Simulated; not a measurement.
**C (Diamond) under biaxial strain, [001] free**

How do the gap, the valleys and the masses of C (Diamond) change in a film strained to its substrate, grown along [001]? The cell was relaxed beforehand at this level; its volume lies 0.5 % under that of the starting entry.

Calculated with an electronic-structure code; DFT r2SCAN, scalar-relativistic, plane waves, PAW; PAW set soft_1.

## 1. The starting structure

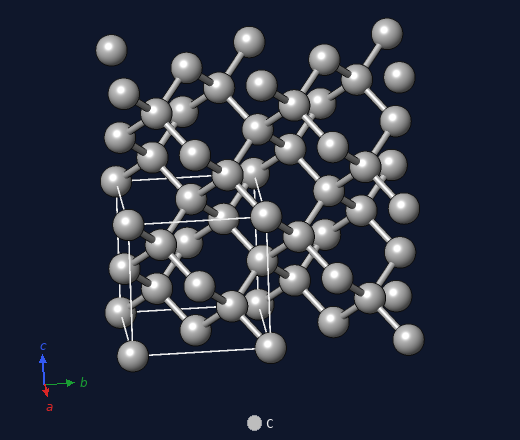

Start, viewed slightly off an axis; carbon light grey. 1×2×2 cells are drawn. This picture shows the conventional cell, with its axes. Bonds to atoms that aren't drawn are left out. Some periodic images of atoms are drawn too.

## 2. Tight relaxation

The runs that follow take small differences, which need a base closer to rest than an ordinary relaxation gives.

input.yaml

```yaml
crystal:
  lattice:
    - [0.0, 1.7801444818, 1.7801444818]
    - [1.7801444818, 0.0, 1.7801444818]
    - [1.7801444818, 1.7801444818, 0.0]
  atoms:
    - { symbol: C, position: [0.5, 0.5, 0.5] }
    - { symbol: C, position: [0.75, 0.75, 0.75] }
kpoints:
  mp_grid: { grid: [8, 8, 8] }
hamiltonian:
  xc: r2scan
  pseudopotentials: { kind: paw, paw: { folder: soft_1 } }
scf:
  occupations: { method: fixed }
output:
  forces: true
  stress: true
  eigenvalues: true
relax:
  adjacent_minimum: "off"
  f_tol: 0.001
  max_steps: 60
  cell: { stress_tol: 0.01 }
```

Run with:

```console
$ dft run input.yaml --threads 4 --pin off --max-ram 9216MiB --backend cpu --events-out ev --progress --plain --runs-dir out
```

Numbers of over 12 decimals in the logs are rounded to 6 here.

Output:

```text
Engine: dft, x86_64-unknown-linux-gnu
Pseudopotentials: kind: paw
Pseudopotential: C, paw, valence charge 4, recommended cutoff 500 eV (meta_gga), soft_1/C.paw
Functional definition: r2SCAN
  parameter k0 = 0.174
  parameter k1 = 0.065
  parameter a1 = 4.9479
  exchange = r2scan_x(k0 = k0, k1 = k1, a1 = a1)
  correlation = r2scan_c
Crystal: 2 atoms, lattice volume = 11.282 Å³
[...]
--- Relaxed structure (1 steps of the walk, 1 accepted, 1 SCFs on fresh bases) ---
  F+E_penalty+E_count = -503.10610069 eV   max|allowed force component| = 3.701e-17 eV/Å   (the final SCF, on the basis selected at the relaxed cell)
  cell:  # Å, volume = 11.2823 Å³
    - [0.0, 1.7801444818, 1.7801444818]
    - [1.7801444818, 0.0, 1.7801444818]
    - [1.7801444818, 1.7801444818, 0.0]
  atoms:
    - { symbol: C, position: [0.5, 0.5, 0.5] }
    - { symbol: C, position: [0.75, 0.75, 0.75] }
[key lines of the parts left out:]
SCF converged after 4 iterations
Free energy (F): -503.106101 eV
Fermi energy:    13.418162 eV
P = ⅓ Tr σ = 0.0031 GPa (0.031 kbar)
```

Elapsed: 0.63 s, on 4 threads of Intel Xeon Platinum 8559C (Emerald Rapids), shared host; peak memory 0.35 GiB.

Little changed from the start: no atom moved by 0.005 Å and no cell edge by 0.1 %.

A gap read on the k-mesh alone can miss the band edges.

Numbers from this step:

| Item | Value |
| --- | --- |
| free energy | -503.1061 eV |
| pressure | 0.003071 GPa |
| energy per atom | -251.5531 eV |
| volume per atom | 5.641 Å³/atom |
| VBM k | 0, 0, 0 |
| CBM k | 0, 0.375, 0.375 |
| gap on the ground-state mesh | 4.365 eV |
| direct gap on the ground-state mesh | 5.893 eV |

## 3. Cell, strain +0 %

A self-consistent run at this geometry gives its density, potential and energy.

The unstrained member of the series.

input.yaml, the sections that differ from step 2:

```yaml
scf:
  occupations: { method: gaussian, width: 0.02 }
# crystal, kpoints, hamiltonian, output: as in step 2
# relax: removed
```

Output:

```text
[...]
Crystal: 2 atoms, lattice volume = 11.282 Å³
Basis set: ecut = 500 eV, 283 PW (Γ), exchange–correlation on 80×80×80 points (64 copies of the dense FFT grid, shifted against one another)
Bands: 8, of which v1, the nominal top of the filled ones, is band 4 counted from 1 (3 counted from 0)
Symmetry: 48 space group operations
[...]
k-points: 29 of 512
[...]
Free energy (F): -503.106101 eV
[...]
Internal energy: -503.106101 eV  (E = F + TS)
E sigma→0 (E₀):  -503.106101 eV
Fermi energy:    15.600762 eV
[...]
--- Stress (GPa, compression-positive) ---
        0.003094       0.000000       0.000000
        0.000000       0.003094      -0.000000
       -0.000000       0.000000       0.003094
  P = ⅓ Tr σ = 0.0031 GPa (0.031 kbar)
--- Band table (eV; the first three rows and the last of 29) ---
[...]
[key lines of the parts left out:]
SCF converged after 6 iterations
```

Run time: 0.32 s. Hardware: 4 threads; peak memory 0.34 GiB; 0.7 s of CPU time.

The pressure is 0.00 GPa.

The run ends at a pressure of 0.00 GPa.

## 4. Band edges, strain +0 %

The curvature is taken from levels at small steps around each extremum, in 13 directions and at two step lengths.

input.yaml, the sections that differ from step 3:

```yaml
scf:
  occupations: { method: gaussian, width: 0.01 }
  n_extra_bands: 8
output:
  eigenvalues: true
  eigenstates:
    kpoints:
      - [0.0, 0.361855118, 0.361855118]
      - [0.0, 0.364121669, 0.364121669]
      - [0.00226655, 0.361855118, 0.364121669]
      - [0.00226655, 0.364121669, 0.361855118]
      - [0.001602693, 0.363457812, 0.365060505]
      - [-0.001602693, 0.363457812, 0.361855118]
      - [0.001602693, 0.365060505, 0.363457812]
      - [-0.001602693, 0.361855118, 0.363457812]
      [... 98 more points cut here ...]
checkpoint:
  read: start.run
  write: ck
  compress: false
  write_wavefunctions: false
  write_every: 100000
# crystal, kpoints, hamiltonian: as in step 3
```

Output:

```text
[...]
Crystal: 2 atoms, lattice volume = 11.282 Å³
Basis set: ecut = 500 eV, 283 PW (Γ), exchange–correlation on 80×80×80 points (64 copies of the dense FFT grid, shifted against one another)
Bands: 12, of which v1, the nominal top of the filled ones, is band 4 counted from 1 (3 counted from 0)
Symmetry: 48 space group operations
[...]
k-points: 29 of 512
[...]
Fermi energy:    15.600783 eV
[...]
--- Band table (eV; the first three rows and the last of 29) ---
  k-point 0: bands = [-9.3372, 13.4182, 13.4182, 13.4182, 19.3114, 19.3114, 19.3114, 27.2753, ... 4 higher]
  k-point 1: bands = [-8.8844, 10.8322, 12.7210, 12.7210, 20.2291, 20.2291, 20.6755, 27.7325, ... 4 higher]
  k-point 2: bands = [-7.5407, 6.3991, 11.5549, 11.5549, 21.6578, 21.6578, 21.9517, 28.8934, ... 4 higher]
  k-point 28: bands = [0.5861, 0.5861, 4.6698, 4.6698, 24.7117, 24.7117, 26.3916, 26.3916, ... 4 higher]
[key lines of the parts left out:]
SCF converged after 2 iterations
Free energy (F): -503.106101 eV
```

The job ended after 0.42 s (4 threads; peak memory 0.32 GiB; 1 s of CPU time).

Principal masses from central differences at 0.008 and 0.03 1/Å; none where several bands meet, where no mass tensor could be fitted or where the gap at the point is too small for a parabola. Band extrema:

| band | point | k1 | k2 | k3 | valleys in the zone | degeneracy | E - E_VBM (eV) | direct gap there (eV) | m1 (m_e) | m2 (m_e) | m3 (m_e) | DOS mass of one valley (m_e) | conductivity mass (m_e) | non-parabolicity (1/eV) |
| --- | --- | --- | --- | --- | --- | --- | --- | --- | --- | --- | --- | --- | --- | --- |
| conduction | Γ-X | 0 | 0.3619 | 0.3619 | 6 | 1 | 4.36 | 10.32 | 0.275 | 0.275 | 1.56 | 0.491 | 0.379 | - |
| valence | Γ | 0 | 0 | 0 | 1 | 3 | 0 | 5.893 | - | - | - | - | - | - |

The gap is 4.360 eV.

## 5. Cell, strain -0.5 %

The strain in the plane is imposed. The free axis is adjusted in a few runs until its stress vanishes, with the ions relaxed where symmetry leaves them free; the last run is shown.

input.yaml, the sections that differ from step 4:

```yaml
crystal:
  lattice:
    - [0.0, 1.7712437594, 1.7820794284]
    - [1.7712437594, 0.0, 1.7820794284]
    - [1.7712437594, 1.7712437594, 0.0]
  atoms:
    - { symbol: C, position: [0.5, 0.5, 0.5] }
    - { symbol: C, position: [0.75, 0.75, 0.75] }
scf:
  occupations: { method: gaussian, width: 0.02 }
output:
  forces: true
  stress: true
  eigenvalues: true
# kpoints, hamiltonian: as in step 4
# checkpoint: removed
```

Output:

```text
[...]
Crystal: 2 atoms, lattice volume = 11.182 Å³
Basis set: ecut = 500 eV, 283 PW (Γ), exchange–correlation on 80×80×80 points (64 copies of the dense FFT grid, shifted against one another)
Bands: 8, of which v1, the nominal top of the filled ones, is band 4 counted from 1 (3 counted from 0)
Symmetry: 16 space group operations
[...]
k-points: 59 of 512
[...]
Free energy (F): -503.103959 eV
[...]
Internal energy: -503.103959 eV  (E = F + TS)
E sigma→0 (E₀):  -503.103959 eV
Fermi energy:    15.765347 eV
[...]
--- Stress (GPa, compression-positive) ---
        6.139065       0.000000       0.000000
        0.000000       6.139065      -0.000000
        0.000000      -0.000000      -0.000446
  P = ⅓ Tr σ = 4.0926 GPa (40.926 kbar)
--- Band table (eV; the first three rows and the last of 59) ---
[...]
[key lines of the parts left out:]
SCF converged after 6 iterations
```

Wall time 0.41 s (4 threads); peak memory 0.34 GiB; 1 s of CPU time.

With a free strain of +0.11 %, built into this cell, the stress on the free axis is gone.

## 6. Band edges, strain -0.5 %

input.yaml, the sections that differ from step 5:

```yaml
scf:
  occupations: { method: gaussian, width: 0.01 }
  n_extra_bands: 8
output:
  eigenvalues: true
  eigenstates:
    kpoints:
      - [0.0, 0.362427856, 0.362427856]
      - [0.0, 0.364683073, 0.364683073]
      - [0.002255218, 0.362427856, 0.364683073]
      - [0.002269014, 0.36469687, 0.362427856]
      - [0.00159468, 0.364022535, 0.365617215]
      - [-0.00159468, 0.364022535, 0.362427856]
      - [0.001604435, 0.36562697, 0.364022535]
      - [-0.001604435, 0.3624181, 0.364022535]
      [... 151 more points cut here ...]
checkpoint:
  read: start.run
  write: ck
  compress: false
  write_wavefunctions: false
  write_every: 100000
# crystal, kpoints, hamiltonian: as in step 5
```

Output:

```text
[...]
Crystal: 2 atoms, lattice volume = 11.182 Å³
Basis set: ecut = 500 eV, 283 PW (Γ), exchange–correlation on 80×80×80 points (64 copies of the dense FFT grid, shifted against one another)
Bands: 12, of which v1, the nominal top of the filled ones, is band 4 counted from 1 (3 counted from 0)
Symmetry: 16 space group operations
[...]
k-points: 59 of 512
[...]
Fermi energy:    15.765368 eV
[...]
--- Band table (eV; the first three rows and the last of 59) ---
  k-point 0: bands = [-9.2981, 13.5161, 13.6143, 13.6143, 19.4732, 19.4732, 19.5552, 27.6518, ... 4 higher]
  k-point 1: bands = [-8.8425, 10.9780, 12.8420, 12.9141, 20.4040, 20.4422, 20.8942, 28.0933, ... 4 higher]
  k-point 2: bands = [-7.4904, 6.5186, 11.6564, 11.7481, 21.8483, 21.8597, 22.2239, 29.2097, ... 4 higher]
  k-point 58: bands = [-0.1642, -0.1642, 6.9034, 6.9034, 18.7356, 18.7356, 31.6781, 31.6781, ... 4 higher]
[key lines of the parts left out:]
SCF converged after 2 iterations
Free energy (F): -503.103959 eV
```

It took 0.56 s on 4 threads; peak memory 0.32 GiB.

Principal masses from central differences at 0.008 and 0.03 1/Å; none where several bands meet, where no mass tensor could be fitted or where the gap at the point is too small for a parabola. Band extrema:

| band | point | k1 | k2 | k3 | valleys in the zone | degeneracy | E - E_VBM (eV) | direct gap there (eV) | m1 (m_e) | m2 (m_e) | m3 (m_e) | DOS mass of one valley (m_e) | conductivity mass (m_e) | non-parabolicity (1/eV) |
| --- | --- | --- | --- | --- | --- | --- | --- | --- | --- | --- | --- | --- | --- | --- |
| conduction | Γ-X | 0 | 0.3624 | 0.3624 | 4 | 1 | 4.298 | 10.37 | 0.275 | 0.275 | 1.56 | 0.49 | 0.379 | - |
| conduction | Γ-X | 0.3608 | 0.3608 | 0 | 2 | 1 | 4.451 | 10.43 | 0.275 | 0.275 | 1.59 | 0.494 | 0.38 | - |
| valence | Γ | 0 | 0 | 0 | 1 | 2 | 0 | 5.859 | - | - | - | - | - | - |

The gap is 4.298 eV, -62 meV against the first member of the series.

## 7. Cell, strain +0.5 %

input.yaml, the sections that differ from step 6:

```yaml
crystal:
  lattice:
    - [0.0, 1.7890452042, 1.7782095352]
    - [1.7890452042, 0.0, 1.7782095352]
    - [1.7890452042, 1.7890452042, 0.0]
  atoms:
    - { symbol: C, position: [0.5, 0.5, 0.5] }
    - { symbol: C, position: [0.75, 0.75, 0.75] }
scf:
  occupations: { method: gaussian, width: 0.02 }
output:
  forces: true
  stress: true
  eigenvalues: true
# kpoints, hamiltonian: as in step 6
# checkpoint: removed
```

Output:

```text
[...]
Crystal: 2 atoms, lattice volume = 11.383 Å³
Basis set: ecut = 500 eV, 283 PW (Γ), exchange–correlation on 80×80×80 points (64 copies of the dense FFT grid, shifted against one another)
Bands: 8, of which v1, the nominal top of the filled ones, is band 4 counted from 1 (3 counted from 0)
Symmetry: 16 space group operations
[...]
k-points: 59 of 512
[...]
Free energy (F): -503.104002 eV
[...]
Internal energy: -503.104002 eV  (E = F + TS)
E sigma→0 (E₀):  -503.104002 eV
Fermi energy:    15.410311 eV
[...]
--- Stress (GPa, compression-positive) ---
       -5.901607       0.000000       0.000000
        0.000000      -5.901607      -0.000000
        0.000000       0.000000       0.017666
  P = ⅓ Tr σ = -3.9285 GPa (-39.285 kbar)
--- Band table (eV; the first three rows and the last of 59) ---
[...]
[key lines of the parts left out:]
SCF converged after 6 iterations
```

It took 0.44 s on 4 threads; peak memory 0.34 GiB.

With a free strain of -0.11 %, built into this cell, the stress on the free axis is gone.

## 8. Band edges, strain +0.5 %

input.yaml, the sections that differ from step 7:

```yaml
scf:
  occupations: { method: gaussian, width: 0.01 }
  n_extra_bands: 8
output:
  eigenvalues: true
  eigenstates:
    kpoints:
      - [0.0, 0.360872608, 0.360872608]
      - [0.0, 0.363150491, 0.363150491]
      - [0.002277883, 0.360872608, 0.363150491]
      - [0.002264087, 0.363136694, 0.360872608]
      - [0.001610707, 0.362483314, 0.364094021]
      - [-0.001610707, 0.362483314, 0.360872608]
      - [0.001600951, 0.364084265, 0.362483314]
      - [-0.001600951, 0.360882363, 0.362483314]
      [... 151 more points cut here ...]
checkpoint:
  read: start.run
  write: ck
  compress: false
  write_wavefunctions: false
  write_every: 100000
# crystal, kpoints, hamiltonian: as in step 7
```

Output:

```text
[...]
Crystal: 2 atoms, lattice volume = 11.383 Å³
Basis set: ecut = 500 eV, 283 PW (Γ), exchange–correlation on 80×80×80 points (64 copies of the dense FFT grid, shifted against one another)
Bands: 12, of which v1, the nominal top of the filled ones, is band 4 counted from 1 (3 counted from 0)
Symmetry: 16 space group operations
[...]
k-points: 59 of 512
[...]
Fermi energy:    15.410333 eV
[...]
--- Band table (eV; the first three rows and the last of 59) ---
  k-point 0: bands = [-9.3755, 13.2252, 13.2252, 13.3205, 19.0714, 19.1524, 19.1524, 26.9020, ... 4 higher]
  k-point 1: bands = [-8.9255, 10.6874, 12.5311, 12.6023, 20.0052, 20.0571, 20.4735, 27.3750, ... 4 higher]
  k-point 2: bands = [-7.5902, 6.2813, 11.3652, 11.4544, 21.4228, 21.4588, 21.7281, 28.5801, ... 4 higher]
  k-point 58: bands = [-0.2290, -0.2290, 6.5663, 6.5663, 18.1711, 18.1711, 31.1145, 31.1145, ... 4 higher]
[key lines of the parts left out:]
SCF converged after 2 iterations
Free energy (F): -503.104002 eV
```

Elapsed: 0.61 s, on 4 threads; peak memory 0.32 GiB.

Principal masses from central differences at 0.008 and 0.03 1/Å; none where several bands meet, where no mass tensor could be fitted or where the gap at the point is too small for a parabola. Band extrema:

| band | point | k1 | k2 | k3 | valleys in the zone | degeneracy | E - E_VBM (eV) | direct gap there (eV) | m1 (m_e) | m2 (m_e) | m3 (m_e) | DOS mass of one valley (m_e) | conductivity mass (m_e) | non-parabolicity (1/eV) |
| --- | --- | --- | --- | --- | --- | --- | --- | --- | --- | --- | --- | --- | --- | --- |
| conduction | Γ-X | 0 | 0.3609 | 0.3609 | 4 | 1 | 4.326 | 10.26 | 0.275 | 0.276 | 1.57 | 0.492 | 0.38 | - |
| conduction | Γ-X | 0.3624 | 0.3624 | 0 | 2 | 1 | 4.175 | 10.21 | 0.276 | 0.276 | 1.56 | 0.491 | 0.38 | - |
| valence | Γ | 0 | 0 | 0 | 1 | 1 | 0 | 5.751 | 0.274 | 0.274 | 0.475 | 0.329 | 0.319 | - |

The gap is 4.175 eV, -185 meV against the first member of the series.

## 9. Cell, strain -1 %

input.yaml, the sections that differ from step 8:

```yaml
crystal:
  lattice:
    - [0.0, 1.762343037, 1.7840143751]
    - [1.762343037, 0.0, 1.7840143751]
    - [1.762343037, 1.762343037, 0.0]
  atoms:
    - { symbol: C, position: [0.5, 0.5, 0.5] }
    - { symbol: C, position: [0.75, 0.75, 0.75] }
scf:
  occupations: { method: gaussian, width: 0.02 }
output:
  forces: true
  stress: true
  eigenvalues: true
# kpoints, hamiltonian: as in step 8
# checkpoint: removed
```

Output:

```text
[...]
Crystal: 2 atoms, lattice volume = 11.082 Å³
Basis set: ecut = 500 eV, 283 PW (Γ), exchange–correlation on 80×80×80 points (64 copies of the dense FFT grid, shifted against one another)
Bands: 8, of which v1, the nominal top of the filled ones, is band 4 counted from 1 (3 counted from 0)
Symmetry: 16 space group operations
[...]
k-points: 59 of 512
[...]
Free energy (F): -503.097443 eV
[...]
Internal energy: -503.097443 eV  (E = F + TS)
E sigma→0 (E₀):  -503.097443 eV
Fermi energy:    15.932688 eV
[...]
--- Stress (GPa, compression-positive) ---
       12.513337       0.000000      -0.000000
        0.000000      12.513337      -0.000000
       -0.000000      -0.000000       0.006756
  P = ⅓ Tr σ = 8.3445 GPa (83.445 kbar)
--- Band table (eV; the first three rows and the last of 59) ---
[...]
[key lines of the parts left out:]
SCF converged after 6 iterations
```

Wall time 0.43 s (4 threads); peak memory 0.34 GiB.

With a free strain of +0.22 %, built into this cell, the stress on the free axis is gone.

## 10. Band edges, strain -1 %

input.yaml, the sections that differ from step 9:

```yaml
scf:
  occupations: { method: gaussian, width: 0.01 }
  n_extra_bands: 8
output:
  eigenvalues: true
  eigenstates:
    kpoints:
      - [0.0, 0.363225337, 0.363225337]
      - [0.0, 0.365469222, 0.365469222]
      - [0.002243885, 0.363225337, 0.365469222]
      - [0.002271478, 0.365496815, 0.363225337]
      - [0.001586666, 0.364812003, 0.36639867]
      - [-0.001586666, 0.364812003, 0.363225337]
      - [0.001606177, 0.366418181, 0.364812003]
      - [-0.001606177, 0.363205826, 0.364812003]
      [... 151 more points cut here ...]
checkpoint:
  read: start.run
  write: ck
  compress: false
  write_wavefunctions: false
  write_every: 100000
# crystal, kpoints, hamiltonian: as in step 9
```

Output:

```text
[...]
Crystal: 2 atoms, lattice volume = 11.082 Å³
Basis set: ecut = 500 eV, 283 PW (Γ), exchange–correlation on 80×80×80 points (64 copies of the dense FFT grid, shifted against one another)
Bands: 12, of which v1, the nominal top of the filled ones, is band 4 counted from 1 (3 counted from 0)
Symmetry: 16 space group operations
[...]
k-points: 59 of 512
[...]
Fermi energy:    15.932709 eV
[...]
--- Band table (eV; the first three rows and the last of 59) ---
  k-point 0: bands = [-9.2583, 13.6143, 13.8136, 13.8136, 19.6379, 19.6379, 19.8028, 28.0317, ... 4 higher]
  k-point 1: bands = [-8.7998, 11.1246, 12.9656, 13.1105, 20.5817, 20.6441, 21.1301, 28.4573, ... 4 higher]
  k-point 2: bands = [-7.4391, 6.6400, 11.7588, 11.9447, 22.0134, 22.0646, 22.5261, 29.5291, ... 4 higher]
  k-point 58: bands = [-0.1316, -0.1316, 7.0768, 7.0768, 19.0245, 19.0245, 31.9641, 31.9641, ... 4 higher]
[key lines of the parts left out:]
SCF converged after 2 iterations
Free energy (F): -503.097443 eV
```

Wall time 0.56 s (4 threads); peak memory 0.32 GiB.

Principal masses from central differences at 0.008 and 0.03 1/Å; none where several bands meet, where no mass tensor could be fitted or where the gap at the point is too small for a parabola. Band extrema:

| band | point | k1 | k2 | k3 | valleys in the zone | degeneracy | E - E_VBM (eV) | direct gap there (eV) | m1 (m_e) | m2 (m_e) | m3 (m_e) | DOS mass of one valley (m_e) | conductivity mass (m_e) | non-parabolicity (1/eV) |
| --- | --- | --- | --- | --- | --- | --- | --- | --- | --- | --- | --- | --- | --- | --- |
| conduction | Γ-X | 0 | 0.3632 | 0.3632 | 4 | 1 | 4.234 | 10.42 | 0.275 | 0.276 | 1.65 | 0.5 | 0.381 | - |
| conduction | Γ-X | 0.36 | 0.36 | 0 | 2 | 1 | 4.542 | 10.54 | 0.275 | 0.275 | 1.61 | 0.496 | 0.38 | - |
| valence | Γ | 0 | 0 | 0 | 1 | 2 | 0 | 5.824 | - | - | - | - | - | - |

The gap is 4.234 eV, -126 meV against the first member of the series.

(Continued in part 2 of 3.)

[Launcher and loader lines and one remark on files are left out of these logs.]

[Logs are printed without paths, hosts, clocks, repeated set-up lines and the standing remarks that a program may print on its own settings, such as how far it seeks lower states.]

[Hosts, paths, dates, database ids (printed as entryN), source tags and the programs' standing remarks are cut or masked in the printed files.]
